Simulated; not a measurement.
# TiF4: Born-Oppenheimer dynamics

Aim: follow TiF4 for 50 steps with a Langevin thermostat (1500 K) and see how far bonds stretch and how energy moves between motion and potential.

Method: revPBE/6-31G*; program: unnamed code, Gaussian basis.

## (1) The geometry

The structure was relaxed beforehand with PBE0-D4 in a triple-zeta def2 set.

SMILES `[F][Ti]([F])([F])[F]`, 5 atoms, charge 0, spin multiplicity 1.

Atoms are counted from 1 here; the program's logs count them from 0.

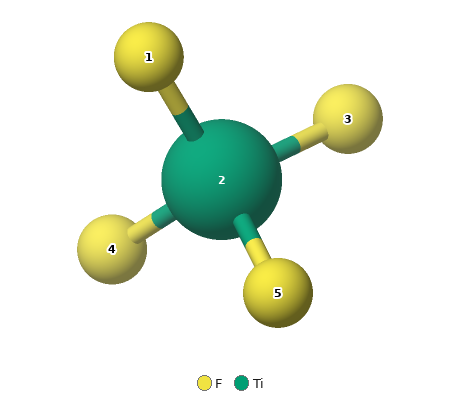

The structure; fluorine yellow, titanium teal; atoms are numbered from 1 in the order of the file.

## (2) Dynamics

Input file in.yaml:

```yaml
crystal:
  periodic: [false, false, false]
  atoms:
    - {symbol: F, position_ang: [0.185223, -0.771530, 1.548170]}
    - {symbol: Ti, position_ang: [0.009858, -0.014667, -0.008209]}
    - {symbol: F, position_ang: [-1.240185, 1.192441, 0.071105]}
    - {symbol: F, position_ang: [-0.417625, -1.215448, -1.191921]}
    - {symbol: F, position_ang: [1.512630, 0.735504, -0.460645]}
basis:
  gaussian: {orbitals: "6-31G*"}
hamiltonian: {xc: {name: revPBE}}
md: {timestep: 1 fs, n_steps: 50, ensemble: nvt_langevin, temperature: 1500, initial_velocities: maxwell_boltzmann, friction: 0.01, seed: 642}
```

Launch:

```
dft run in.yaml --threads 4 --pin off --events-out ev --progress --plain --max-ram 10444MiB
```

Log, cut to the lines that bear on the results:

```text
Functional definition: revPBE
  name "revPBE"
  cite "Zhang & Yang, Phys. Rev. Lett. 80, 890 (1998) doi:10.1103/PhysRevLett.80.890"
  cite "Perdew, Burke & Ernzerhof, Phys. Rev. Lett. 77, 3865 (1996) doi:10.1103/PhysRevLett.77.3865"
[...]
914 factors; their error is unknown
[...]
mean field -33982.85716946 eV, -1248.8469665698 hartree, gradient 4.6e-5 eV, S^2 0.000000; 0 other end points of the search recorded, 0 dependent functions left out
[...]
reference -33982.85726798 eV, -1248.8469701903 hartree; 29, 29 occupied and 67, 67 virtual orbitals, 914 factors
md step     0: t =     0.00 fs  T =  1200.0 K  F+E_penalty+E_count = -33982.85716946 eV  E_kin = 0.775560 eV  (24 SCF iters)
[...]
md step    12: t =    12.00 fs  T =   729.3 K  F+E_penalty+E_count = -33982.54105020 eV  E_kin = 0.471338 eV  (30 SCF iters)
[...]
md step    24: t =    24.00 fs  T =   562.1 K  F+E_penalty+E_count = -33982.34152895 eV  E_kin = 0.363293 eV  (31 SCF iters)
[...]
md step    36: t =    36.00 fs  T =   626.7 K  F+E_penalty+E_count = -33982.51432006 eV  E_kin = 0.405065 eV  (30 SCF iters)
[...]
md step    48: t =    48.00 fs  T =   658.9 K  F+E_penalty+E_count = -33982.49784777 eV  E_kin = 0.425830 eV  (30 SCF iters)
[...]
md step    49: t =    49.00 fs  T =   786.9 K  F+E_penalty+E_count = -33982.54964694 eV  E_kin = 0.508601 eV  (30 SCF iters)
[...]
md step    50: t =    50.00 fs  T =   746.2 K  F+E_penalty+E_count = -33982.59937365 eV  E_kin = 0.482269 eV  (31 SCF iters)
Total energy: -33982.59947042 eV, -1248.8374963049 hartree
Atom 0 at     0.129165    -0.802714     1.393046 Å, force    -0.421475     0.038461     0.127911 eV/Å
Atom 1 at    -0.121824     0.062554    -0.106852 Å, force     1.182600    -2.826219    -0.048987 eV/Å
Atom 2 at    -1.377791     1.211835     0.137840 Å, force    -0.941843     1.027077    -0.078967 eV/Å
Atom 3 at    -0.341666    -1.260314    -1.301559 Å, force    -0.248805     0.948314     0.420235 eV/Å
Atom 4 at     1.515223     0.597329    -0.301476 Å, force     0.429523     0.812367    -0.420193 eV/Å
Dipole moment:    -0.123402     0.200696    -0.090836 e Å
```

Wall time 47 s (4 threads of Arm Neoverse V1, shared host).

## (3) The trajectory

Every 4 steps, with energies from the start:

```csv
time (fs),T (K),potential (meV),Ti2–F3 (Å)
0.0,1200,0.0,1.740
4.0,961,79.5,1.713
8.0,745,225.8,1.715
12.0,729,316.1,1.742
16.0,1069,332.3,1.800
20.0,775,413.9,1.861
24.0,562,515.6,1.900
28.0,598,464.0,1.900
32.0,723,368.9,1.862
36.0,627,342.8,1.800
40.0,430,425.0,1.737
44.0,291,480.9,1.695
48.0,659,359.3,1.697
```

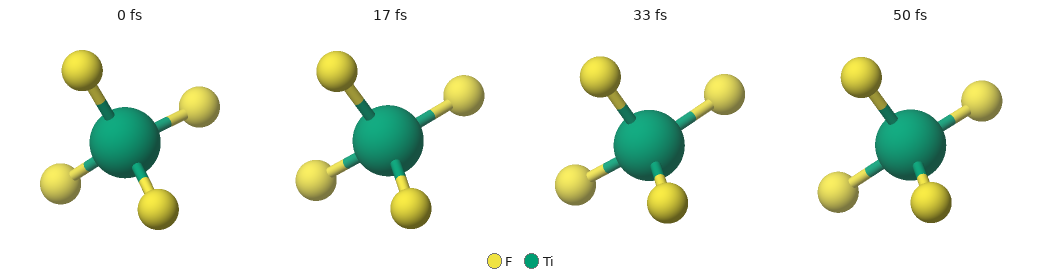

Four frames; sticks are those of the first frame.

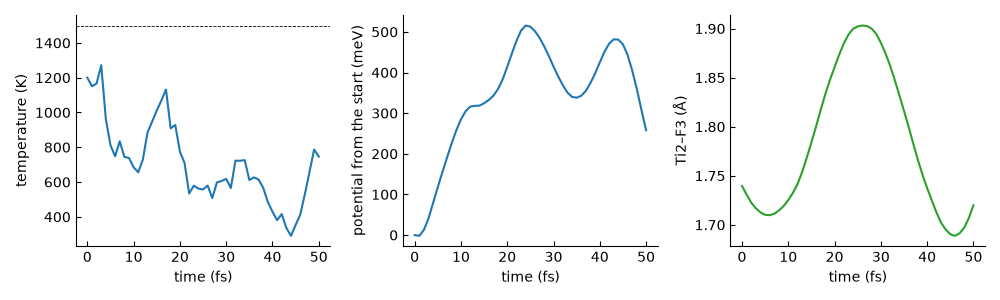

Temperature (the set value dashed), potential energy and the bond that swings most.

Positions (Å) and forces (eV/Å) at 50.0 fs:

```xyz
5

F     0.129   -0.803    1.393   -0.421    0.038    0.128
Ti   -0.122    0.063   -0.107    1.183   -2.826   -0.049
F    -1.378    1.212    0.138   -0.942    1.027   -0.079
F    -0.342   -1.260   -1.302   -0.249    0.948    0.420
F     1.515    0.597   -0.301    0.430    0.812   -0.420
```

## (4) Outcome

| quantity | value |
| --- | --- |
| length | 50 steps of 1.0 fs |
| temperature, first and last frame | 1200, 746 K |
| temperature, second half | mean 556 K, from 291 to 787 K |
| swing of the potential | 518 meV |
| range of Ti2–F3 | 1.689 to 1.903 Å |

What this shows: From 1200 K at the start the temperature swings between 291 and 1272 K: with 5 atoms it has no steady value yet; starting near a minimum, about half of the kinetic energy flows into the potential. The first value differs from the one set because the log counts other degrees of freedom than the draw of velocities did. Ti2–F3 swings most, by 0.21 Å; no bond breaks. A run of 50 fs gives no averages.
